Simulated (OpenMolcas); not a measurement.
## Run report: Pa⁴⁺, multiconfigurational calculation

Pa⁴⁺, among 2 point charges of −1.5 e at 2.45 Å, linear (D∞h), whose field is part of the energies. Computed at this level: state-averaged CASSCF, active space 1 electron in the shell 5f, basis ANO-RCC-VDZP, DKH2 scalar Hamiltonian, spin-orbit coupling by RASSI with atomic mean-field integrals (OpenMolcas).

## Input file
```
&GATEWAY
Coord
1

Pa 0.0 0.0 0.0
Basis=ANO-RCC-VDZP
Group=XYZ
NoMove
AngMom=0.0 0.0 0.0
AMFI
XField
1 Angstrom 0
0.000000 0.000000 2.450000 -1.500000
&SEWARD
&RASSCF
FileOrb=start.orb
Symmetry=2
Spin=2
nActEl=1 0 0
Inactive=21 22
Ras2=0 7
CIRoot=7 7 1
SDav=7
CIMx=300
Iter=120 100
PrWF=0.3
OrbListing=Nothing
MaxOrb=0
>>> COPY $Project.JobIph JOB001
&RASSI
NrOfJobIphs=1 7
1 2 3 4 5 6 7
IphNames
JOB001
EJob
SpinOrbit
DIPRint=1.0
SOCoupling=1000.0
Subsets=2
Property=9
'ANGMOM' 1 'ANGMOM' 2 'ANGMOM' 3 'MLTPL  1' 1 'MLTPL  1' 2 'MLTPL  1' 3
'AMFI' 1 'AMFI' 2 'AMFI' 3
SOProperty=3
'ANGMOM' 1 'ANGMOM' 2 'ANGMOM' 3
```

The file start.orb holds starting orbitals from an earlier step. A driver script formed the levels outside the program, from RASSI's spin-orbit matrix and the active-space energies, averaged over the components of each term or state.

Launched with:
```bash
OMP_NUM_THREADS=1 MOLCAS_MEM=2252 MOLCAS_PROJECT=a pymolcas a.inp > a.log  # once for each step of the input, in one work folder
```

## Log (extracts)
```
--- SEWARD ---
Basis set label: PA.ANO-RCC...8S7P5D3F1G.

      Electronic valence basis set:
      ------------------
      Associated Effective Charge  91.000000 au
      Associated Actual Charge     91.000000 au
      Nuclear Model: Point charge

      Shell  nPrim  nBasis  Cartesian Spherical Contaminant
         s      27       8        X
         p      24       7        X
         d      18       5                 X
         f      14       3                 X
         g       6       1                 X
                  Relativistic Douglas-Kroll-Hess integrals:
                    - DKH order of Hamiltonian: 2
                    - DKH order of Properties : 0
                  Atomic mean-field integrals
--- RASSCF ---
Wave function specifications:
      -----------------------------

      Number of closed shell electrons          86
      Number of electrons in active shells       1
      Max number of holes in RAS1 space          0
      Max nr of electrons in RAS3 space          0
      Number of inactive orbitals               43
      Number of active orbitals                  7
      Number of secondary orbitals              34
      Spin quantum number                      0.5
      State symmetry                             2
Orbital specifications:
      -----------------------

      Symmetry species                           1   2
                                                ag  au
      Frozen orbitals                            0   0
      Inactive orbitals                         21  22
      Active orbitals                            0   7
      RAS1 orbitals                              0   0
      RAS2 orbitals                              0   7
      RAS3 orbitals                              0   0
      Secondary orbitals                        21  13
      Deleted orbitals                           0   0
      Number of basis functions                 42  42
      Number of CSFs                             7
      Number of root(s) required                 7
      Iter CI   SX   CI       RASSCF       Energy    max ROT     max BLB   max BLB  Level Ln srch  Step   QN
          iter iter root      energy       change     param      element    value   shift minimum  type update
 Nr of preliminary CI iterations:   1
      Total energies have been shifted. Add               -27000.00 au
        1   1    8    0  -177.92683851    0.00E+00  -1.63E-01*  22  32 2  2.62E-01*  0.20   0.00    SX    NO
        2   1    7    0  -178.02380469   -9.70E-02*  2.69E-02   17  30 1  5.70E-02*  0.33   0.00    SX    NO
        3   1    7    0  -178.02818944   -4.38E-03*  4.48E-03   22  32 2  1.59E-02*  0.31   0.00    SX    NO
        4   1    6    0  -178.02845813   -2.69E-04*  1.62E-03   22  26 2  3.18E-03*  0.32   0.00    SX    NO
        5   1    5    0  -178.02847880   -2.07E-05* -6.68E-04   22  26 2  1.43E-03*  0.31   1.15    QN   YES
        6   1    4    0  -178.02848124   -2.43E-06*  1.75E-04   22  26 2  3.79E-04*  0.31   1.12    QN   YES
        7   1    4    0  -178.02848135   -1.07E-07*  6.83E-05   22  26 2  1.09E-04*  0.31   1.34    QN   YES
        8   1    4    0  -178.02848136   -1.46E-08* -6.74E-06   20  27 2 -1.75E-05   0.31   1.12    QN   YES
        9   1    3    0  -178.02848136   -5.46E-10  -3.42E-06   20  27 2 -6.98E-06   0.31   1.48    QN   YES
      Convergence after  9 iterations
       10   1    3    0  -178.02848136   -1.46E-10  -3.42E-06   22  32 2  1.53E-06   0.31   1.48    QN   YES
      Natural orbitals and occupation numbers for root  1
      sym 2:  -0.000000  -0.000000  -0.000000   0.000000  -0.000000   1.000000   0.000000
      Natural orbitals and occupation numbers for root  2
      sym 2:  -0.000000   0.000000   0.000000   0.000000  -0.000000   0.000000   1.000000
      Natural orbitals and occupation numbers for root  3
      sym 2:   0.000000   1.000000  -0.000000   0.000000   0.000000  -0.000000   0.000000
::    RASSCF root number  1 Total energy: -27178.04265593
::    RASSCF root number  2 Total energy: -27178.04265593
::    RASSCF root number  3 Total energy: -27178.03088746
::    RASSCF root number  4 Total energy: -27178.03088746
::    RASSCF root number  5 Total energy: -27178.01951399
::    RASSCF root number  6 Total energy: -27178.01951399
::    RASSCF root number  7 Total energy: -27178.01325476
--- RASSI ---
SPIN-FREE ENERGIES:
  (Shifted by EMIN (a.u.) =     -27178.0426559347)

 SF State       Relative EMIN(au)   Rel lowest level(eV)    D:o, cm**(-1)      L_eff

     1             0.0000000000        0.0000000000              0.0000         3.0
     2             0.0000000000        0.0000000000              0.0000         3.0
     3             0.0117684728        0.3202364602           2582.8812         3.0
     4             0.0117684728        0.3202364602           2582.8812         3.0
     5             0.0231419479        0.6297244834           5079.0705         3.0
     6             0.0231419479        0.6297244834           5079.0705         3.0
     7             0.0294011779        0.8000468092           6452.8127         3.0
     Dipole printing threshold changed to   1.00000000E+00
Eigenvalues of complex Hamiltonian:
   -----------------------------------
  (Shifted by EMIN (a.u.) =     -27178.0426559347)

 SO State       Relative EMIN(au)   Rel lowest level(eV)    D:o, cm**(-1)     J-value

     1            -0.0151066390        0.0000000000              0.0000         1.2
     2            -0.0151066390        0.0000000000              0.0000         1.2
     3            -0.0023644475        0.3467326947           2796.5878         2.1
     4            -0.0023644475        0.3467326947           2796.5878         2.1
     5             0.0082672092        0.6360348103           5129.9667         2.5
     6             0.0082672092        0.6360348103           5129.9667         2.5
     7             0.0122261219        0.7437623136           5998.8476         1.4
     8             0.0122261219        0.7437623136           5998.8476         1.4
     9             0.0229324819        1.0350972111           8348.6220         2.6
    10             0.0229324819        1.0350972111           8348.6220         2.6
    11             0.0333063418        1.3173843207          10625.4211         3.2
    12             0.0333063418        1.3173843207          10625.4211         3.2
    13             0.0399609512        1.4984654657          12085.9391         3.5
    14             0.0399609512        1.4984654657          12085.9391         3.5
Weights of the five most important spin-orbit-free states for each spin-orbit state.

 SO State  Total energy (au)           Spin-free states, spin, and weights
 -------------------------------------------------------------------------------------------------------
    1        -0.015107       2 0.5  0.4621    1 0.5  0.4621    3 0.5  0.0379    4 0.5  0.0379    6 0.5  0.0000
    2        -0.015107       2 0.5  0.4621    1 0.5  0.4621    3 0.5  0.0379    4 0.5  0.0379    6 0.5  0.0000
    3        -0.002364       4 0.5  0.4180    3 0.5  0.4180    5 0.5  0.0820    6 0.5  0.0820    1 0.5  0.0000
    4        -0.002364       4 0.5  0.4180    3 0.5  0.4180    5 0.5  0.0820    6 0.5  0.0820    1 0.5  0.0000
    5         0.008267       6 0.5  0.3334    5 0.5  0.3334    7 0.5  0.3332    4 0.5  0.0000    2 0.5  0.0000
    6         0.008267       6 0.5  0.3334    5 0.5  0.3334    7 0.5  0.3332    4 0.5  0.0000    2 0.5  0.0000
    7         0.012226       2 0.5  0.5000    1 0.5  0.5000    5 0.5  0.0000    6 0.5  0.0000    7 0.5  0.0000
    8         0.012226       2 0.5  0.5000    1 0.5  0.5000    5 0.5  0.0000    6 0.5  0.0000    7 0.5  0.0000
    9         0.022932       3 0.5  0.4621    4 0.5  0.4621    1 0.5  0.0379    2 0.5  0.0379    6 0.5  0.0000
   10         0.022932       3 0.5  0.4621    4 0.5  0.4621    2 0.5  0.0379    1 0.5  0.0379    6 0.5  0.0000
   11         0.033306       5 0.5  0.4180    6 0.5  0.4180    4 0.5  0.0820    3 0.5  0.0820    1 0.5  0.0000
   12         0.033306       5 0.5  0.4180    6 0.5  0.4180    4 0.5  0.0820    3 0.5  0.0820    1 0.5  0.0000
```

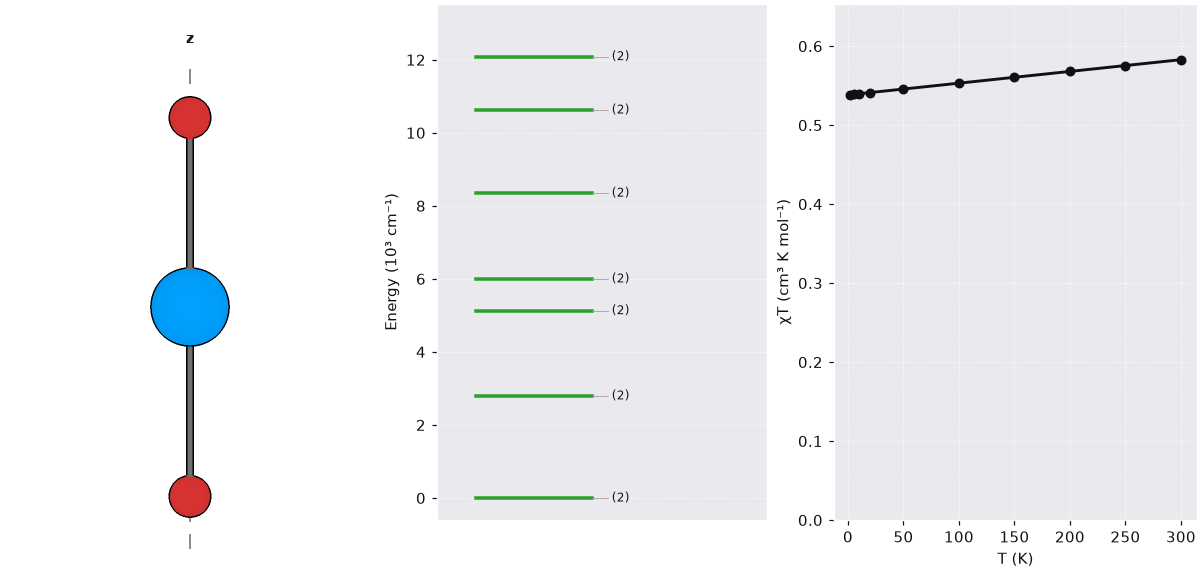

**Figure 1.** Pa⁴⁺ (5f) among 2 point charges of −1.5 e at 2.45 Å, arranged as: linear (D∞h), with its levels and susceptibility. Labels give the representation in O, Td, D4 or D3 as the site allows (double group for half-integer spin) where it could be assigned and, in brackets, the degeneracy; spin-free states, where drawn, share the zero of the spin-orbit levels. Powder susceptibility by Van Vleck's formula. The ground level is a Kramers doublet, 100 % from states of spin multiplicity 2, effective J = 2.51, with |mJ| = 5/2 the largest share (100 %). Its principal g values are 0.00, 0.00 and 4.15, easy-axis. The next level lies at 2,800 cm⁻¹. The lowest J multiplet spreads over 5,130 cm⁻¹. χT is 0.539 cm³ K mol⁻¹ at 2 K and 0.583 at 300 K, an effective moment of 2.16 μB.

## Results in brief

- outcome: converged
- energy of the lowest spin-free term: −27178.04266 hartree
- energy of the lowest spin-orbit level: −27178.05776 hartree
- largest spread among components of a term: 0.0 cm⁻¹
- hardware: 1 thread of Arm Neoverse N1, 24 GiB of memory available, shared host
- wall time: 3.5 s

## Notes

To bear in mind: point charges have no covalency.
